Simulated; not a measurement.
**Single-point calculation, with input and output: MnV**

The run: single-point calculation of MnV (Pm-3m, 2 atoms in the cell). Method and program: DFT PBE, scalar-relativistic, plane waves, PAW, spin-polarised.

The structure derives from an entry of the Crystallography Open Database. It belongs to a series of runs on one base structure; here: bands on a fine mesh, Fermi surface. Figures and captions count atoms from 1; the log counts them from 0 in places.

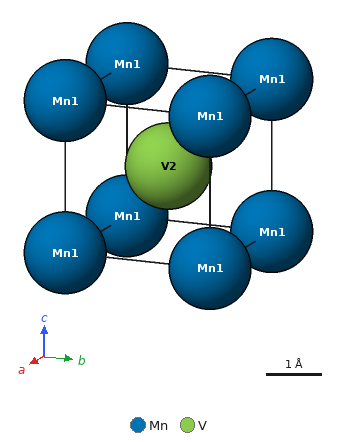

The structure (spheres-only view of the cell of the calculation, seen slightly off an axis; atoms are numbered from 1 in the order of the input). An atom can appear more than once, as a periodic image.

### Input
```yaml
crystal:
  lattice:
    - [2.9, 0.0, 0.0]
    - [0.0, 2.9, 0.0]
    - [0.0, 0.0, 2.9]
  atoms:
    - { symbol: Mn, position: [0.0, 0.0, 0.0], spin: 0.05 }
    - { symbol: V, position: [0.5, 0.5, 0.5], spin: 0.05 }
basis:
  ecutwfc: 420
  ecutrho_ratio: 4
kpoints:
  mp_grid: { grid: [12, 12, 12] }
hamiltonian:
  xc: pbe
scf:
  occupations: { method: gaussian, width: 0.05 }
  lower_state_search: "off"
output:
  forces: true
  stress: true
  eigenvalues: true
  populations: true
  eigenstates:
    nscf_kmesh: { grid: [20, 20, 20] }
    de_dk: true
    e_range: [-2.5, 2.5]
  write_density: true
  write_potential: true
  elf: true
  volumetric_format: npy
magnetization:
  spin_polarized: true
checkpoint:
  read: start.run
  write: ck
  compress: false
  write_wavefunctions: false
  write_every: 100000
```

Launched with:
```bash
dft run input.yaml --threads 4 --pin off --max-ram 9216MiB --backend cpu --events-out ev --progress --plain --runs-dir out
```

### The program's output
```
Warning: checkpoint.read: spin seed differs: saved 85cbef8cd5dc…, current b0e03b06d904…; the loaded state replaces the seed-built initial guess (but the starting_ns of a DFT+U solve that opens without the state's occupation matrices), so the run may converge into the producing seed's basin, or, where the symmetry group that follows from this deck's starting moments and starting_ns does not hold the saved magnetisation, lose that magnetisation at its first build. Where atoms have moved since the state was saved, this difference can also decide whether moments are moved with them. A self-consistent run of this deck without the state starts from its starting moments and, under a DFT+U term, its starting_ns
Engine: dft, aarch64-unknown-linux-gnu
Pseudopotentials: kind: paw
Pseudopotential: Mn, paw, valence charge 15, recommended cutoff 420 eV (normal), Mn.paw
Pseudopotential: V, paw, valence charge 13, recommended cutoff 420 eV (normal), V.paw
Functional definition: PBE
  parameter kappa = 0.804
  parameter beta = 0.06672455060314922
  exchange = pbe_x(kappa = kappa, mu = beta*pi^2/3)
  correlation = pbe_c(beta = beta)
Crystal: 2 atoms, lattice volume = 24.389 Å³
Basis set: ecut = 420 eV, 461 PW (Γ), exchange–correlation on 40×40×40 points (8 copies of the dense FFT grid, shifted against one another)
Bands: 19, of which v1, the nominal top of the filled ones, is band 14 counted from 1 (13 counted from 0)
Symmetry: 48 space group operations
Space group: Pm-3m (ITA 221), of the structure as read, at distance tolerance 2.9e-5 Å
Magnetic group: BNS 221.92 (UNI 1594), of the structure as read, at distance tolerance 2.9e-5 Å
k-points: 84 of 1728
Non-local potential: Mn, projectors of the file, l = 0: 3, l = 1: 2, l = 2: 3, l = 3: 1
Non-local potential: V, projectors of the file, l = 0: 3, l = 1: 2, l = 2: 3, l = 3: 1
PAW form: soft (Blöchl's): semilocal exchange-correlation on the pseudo side does not see the compensation charge
PAW one-centre angular grid: Mn, 590 points (default); XC on 64 Gauss nodes
PAW one-centre angular grid: V, 590 points (default); XC on 64 Gauss nodes
Initial density: read from a saved state, or passed on in memory by an earlier SCF of this step, an earlier step, the calling program or the single point that the run made first
Stability of the state it starts from, as read at its close in the collinear treatment: not read negative (Ritz values of 1 − χ₀K, real part plus size of imaginary part, from 0.32 to 0.34, by its mixing steps under the symmetry group of the SCF that read it); its run was given moments
Starting moments: Σ|m| = 0.1 μB on 2 of 2 sites; this step starts from the density that it was given
Initial wavefunctions: pseudopotential atomic-orbital guess
Functional: x = pbe(κ = 0.804, μ = 0.2195149727645171), c = pbe(β = 0.06672455060314922)
iter 1 solved again at ethr=8.24e-10 eV; its pass at ethr=3.10e-3 eV (dr2=2.31e-7 eV) is discarded
SCF iter   1: F=—  HF=-6811.815875 eV  |F-HF|=—  |Δ(HF+E_count)|=         —  Δρ=1.23e-7 (↑9.80e-8 ↓1.23e-7)  dr2=1.30e-11  dr2_m=5.93e-14  M=0.000 μB ∫|m|=0.000 μB  β_m=0.30  ethr=8.24e-10  ⟨swp⟩=3.3  Hψ=21780  notcnv=0
preconditioner: auto → none  [insulator: Δε(μ)=0.112 eV  Ē_g=3.920 eV  σ=0.050 eV  W_gap=0.89  n_scr=6 (ndim 8)  ℏωp=26.0 eV  f_vac=0.000  D(μ)=0.29/eV (n_scr^D=0)  ε∞_Penn≈45.2]
SCF iter   2: F=—  HF=-6811.815875 eV  |F-HF|=—  |Δ(HF+E_count)|=  3.71e-10  Δρ=5.76e-7 (↑5.76e-7 ↓5.44e-7)  dr2=3.57e-10  dr2_m=7.36e-14  M=0.000 μB ∫|m|=0.000 μB  β_m=0.30  ethr=1.00e-12  ⟨swp⟩=2.2  Hψ=5305  notcnv=0
SCF iter   3: F=-6811.815875 eV  HF=-6811.815875 eV  |F-HF|=9.09e-13  |Δ(HF+E_count)|=  1.73e-11  Δρ=1.98e-8 (↑1.83e-8 ↓1.98e-8)  dr2=4.67e-14  dr2_m=7.27e-14  M=0.000 μB ∫|m|=0.000 μB  ethr=1.00e-12  ⟨swp⟩=3.6  Hψ=12145  notcnv=0
WARN: the starting moments were not kept: the SCF closed with an absolute magnetisation of 2.6e-6 μB, where they sum to 0.1 μB in size (2 sites). That is at most 0.1 of that sum. Measured as dr2_m measures the in/out step, that magnetisation stands 3.8e-12 eV from none, at or under the dr2_threshold of 1.0e-11 eV: it is no larger than a step whose dr2_m would equal this threshold. The system may hold no moment; this SCF shows only that its start led to no more than that. This SCF took its magnetisation from a saved state (the deck's checkpoint.read, a session's seed or a resume), or from the single point or search that the run made first, and not from the starting moments. Where the run's atoms have moved since that state, how it is taken is a key of its own (checkpoint.density_extrapolation: follow_atoms, where typed, takes the whole of its magnetisation to them with its atoms, but for some exceptions; the density_extrapolation keyword of a session's seed is the same key). To be rid of a resumed run's state, run its deck in a fresh run directory. To be rid of the state of a single point that the run made first, give starting moments in the input or, where a deck that gives them still makes one, type scf.lower_state_search: off. To try another start, run it without that state.
SCF 1 converged in 3 iterations: F = -6811.815875 eV  dr2 = 4.67e-14
  greatest PAW one-centre occupation: 1.000 electrons in one spin orbital (limit 2), on the Mn atom at site 0 (counted from 0), in its partial waves of l = 0
NSCF: frozen V_eff on 286 k-points
SCF converged after 3 iterations
Magnetization: 0.0000 μB (14.0000 up, 14.0000 down)
Absolute magnetization: 0.0000 μB (∫|ρ↑−ρ↓|, with the PAW one-centre terms)
Spin contamination: 0.0000 ħ² per cell (⟨S²⟩ above its minimum at these occupations)
Per-site moments (μB) at R_I (Å): [(1.3554285437235174e-6, 1.0359828892771348), (-1.0720250388731055e-6, 1.0359828892771348)]
Free energy (F): -6811.815875 eV
Harris-Foulkes:  -6811.815875 eV  (|F-HF|=9.09e-13)
Internal energy: -6811.815517 eV  (E = F + TS)
E sigma→0 (E₀):  -6811.815696 eV
Entropy (-TS):   -0.000359 eV (-0.179 meV/atom)
Fermi energy:    18.297544 eV
--- Per-component energies (eV) ---
  E_band       = -317.493109
  E_kinetic    = 644.009560
  E_local      = -2529.774154  (includes V_loc(G=0)·N_el)
  E_nonlocal   = 189.278134
  E_hartree    = 1091.328911
  E_xc         = -246.284434
  E_vxc        = -313.811846  (∫ρ·V_xc dr)
  E_paw        = -2408.502051  (= ΣΔE_a)
  E_vpaw       = -489.852902  (= ΣTr[D̂ρ^β])
  E_aug_tail   = 0.000273  (compensation charges beyond the density's cutoff)
  E_ewald      = -3551.871757
  E_smearing   = -0.000359  (= −TS)
  E_closure    = 0.000000  (closes the sum)
  Σ components = -6811.815875   (vs F -6811.815875, Δ=0.00e0)
--- Forces (eV/Å), atoms counted from 1 ---
  atom   1  Mn    -0.00000000     0.00000000     0.00000000
  atom   2  V      0.00000000    -0.00000000    -0.00000000
  max |Σ_I F_I| component: 1.05e-29 eV/Å
--- Stress (GPa, compression-positive) ---
       -6.703354       0.000000       0.000000
        0.000000      -6.703354       0.000000
        0.000000       0.000000      -6.703354
  P = ⅓ Tr σ = -6.7034 GPa (-67.034 kbar)
--- Band table (eV; the first three rows and the last of 168) ---
  k-point 0 ↑: bands = ["-60.7941", "-46.0027", "-29.5155", "-29.5155", "-29.5155", "-19.7132", "-19.7132", "-19.7132", "10.6824", "14.3660", "14.3660", "17.4923", "17.4923", "17.4923", "19.5242", "19.5242", "20.9137", "20.9137", "20.9137"]
  k-point 1 ↑: bands = ["-60.7935", "-46.0013", "-29.5207", "-29.5147", "-29.5147", "-19.7298", "-19.7127", "-19.7127", "10.8290", "14.4407", "14.4451", "17.4845", "17.4845", "17.5368", "19.4257", "19.5619", "20.7208", "20.7208", "20.8591"]
  k-point 2 ↑: bands = ["-60.7921", "-45.9976", "-29.5349", "-29.5126", "-29.5126", "-19.7748", "-19.7113", "-19.7113", "11.2574", "14.6566", "14.6618", "17.4697", "17.4697", "17.6665", "19.1389", "19.6661", "20.2403", "20.2403", "20.7018"]
  k-point 83 ↓: bands = ["-60.7716", "-45.9345", "-29.5811", "-29.5811", "-29.5811", "-19.9050", "-19.9050", "-19.9050", "16.1767", "16.1767", "16.1767", "16.1929", "16.1929", "16.1929", "19.1723", "19.1723", "20.7096", "20.7096", "27.9601"]
--- Löwdin populations: 2 sites ---
  site symbol       q [e]    m [muB]
     0     Mn     14.9225     0.0000
     1      V     12.7383    -0.0000
  spilling = 0.012113 (of n_electrons = 28.000000)
--- Fermi surface from the table of eigenstates, both spin states counted (twice the sheets' area in a run without spin) ---
  How far the three rows differ hints at the mesh's error and does not bound it.
  reading                E - E_F (eV)   area (Å⁻²)  resistivity times mean free path along x, y, z (Ω·m²), under one mean free path over the surface
  by tetrahedra               -0.0018       20.611  1.4832e-15  1.4832e-15  1.4832e-15
  by the states' slopes        0.0077       20.982  1.4570e-15  1.4570e-15  1.4570e-15
  on every second point        0.0008       17.627  1.7343e-15  1.7343e-15  1.7343e-15
```

### File populations.tsv
```
# site	symbol	l	j	q_up	q_dn
# orbitals = lowdin
# n_electrons = 28.000000
# spilling = 0.012113
0	Mn	0_3S	-	0.998596	0.998596
0	Mn	0_4S	-	0.420950	0.420950
0	Mn	1_3P	-	2.996341	2.996341
0	Mn	2_3D	-	3.045370	3.045369
1	V	0_3S	-	0.992331	0.992331
1	V	0_4S	-	0.429087	0.429087
1	V	1_3P	-	2.996153	2.996153
1	V	2_3D	-	1.951585	1.951587
```

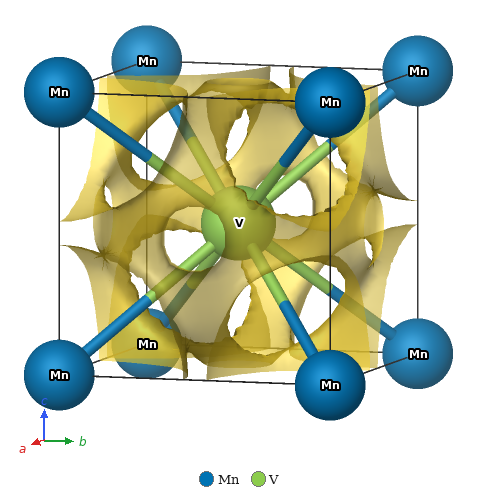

Isosurface of the ELF at 0.4 (yellow), seen slightly off an axis. Only the valence region is drawn (cores and ρ < 0.01 e/Å³ removed). Sticks mark near contacts. The outline is the cell set on symmetry axes. The ELF exceeds this value in one network that runs through the whole crystal, counted in one cell of 2 atoms.  Values along the shortest contacts: Mn–V (2.51 Å): the ELF is about 0.25 at the midpoint (no shared electron pair). In a PAW calculation such maps are meaningful between the atoms, not at the nuclei.

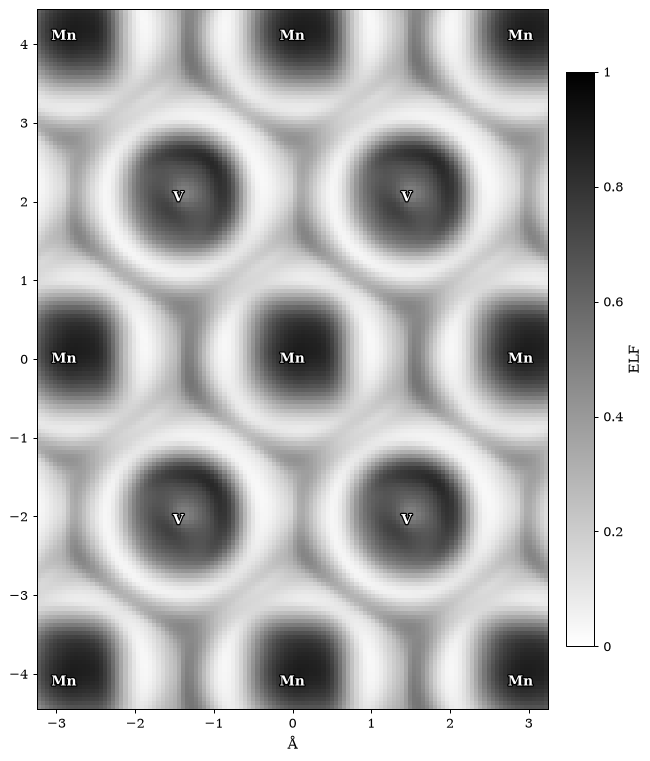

ELF on the (110) plane of the conventional cell. Mn–V (2.51 Å): the ELF is about 0.25 at the midpoint; no shared electron pair. The strong features right at Mn and V lie inside the PAW spheres (semicore, d or f shells) and say nothing about bonding.

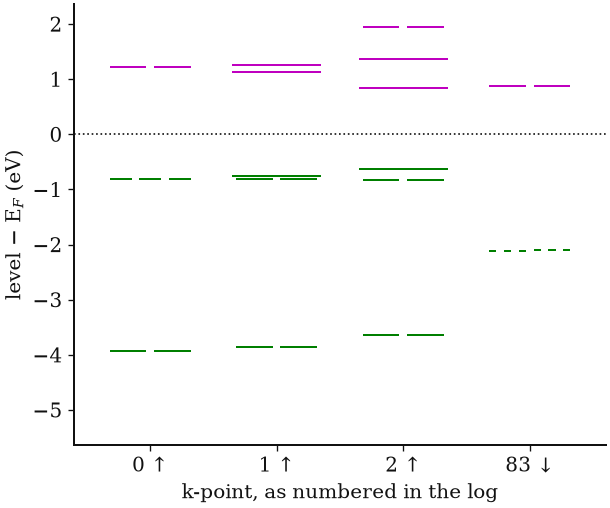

Kohn–Sham levels near the Fermi level (dotted) at the few k-points that the log prints; levels within 0.02 eV of each other stand side by side. The system is metallic on the full mesh.

### Results in brief

| quantity | value |
| --- | --- |
| outcome | converged |
| space group (tolerance 0.01 Å) | Pm-3m (221) |
| electrons treated | 28 |
| free energy | −6811.8159 eV |
| Fermi energy | 18.298 eV |
| gap on the k-point mesh | none (metallic) |
| net moment of the cell | 0.00 μB |
| integrated absolute moment | 0.00 μB |
| pressure | −6.70 GPa |
| largest force (length of the vector) | under 0.001 eV/Å |
| hardware | 4 threads of Arm Neoverse V1, 24 GiB of memory available, shared host |
| wall time | 4.6 s (CPU time 15 s) |
| peak memory | 0.43 GiB |

Warnings of the run: some starting moments were not kept; the state was not tested for a lower one. The cell is under a tension of 6.7 GPa at this level, so it is not at its equilibrium volume.
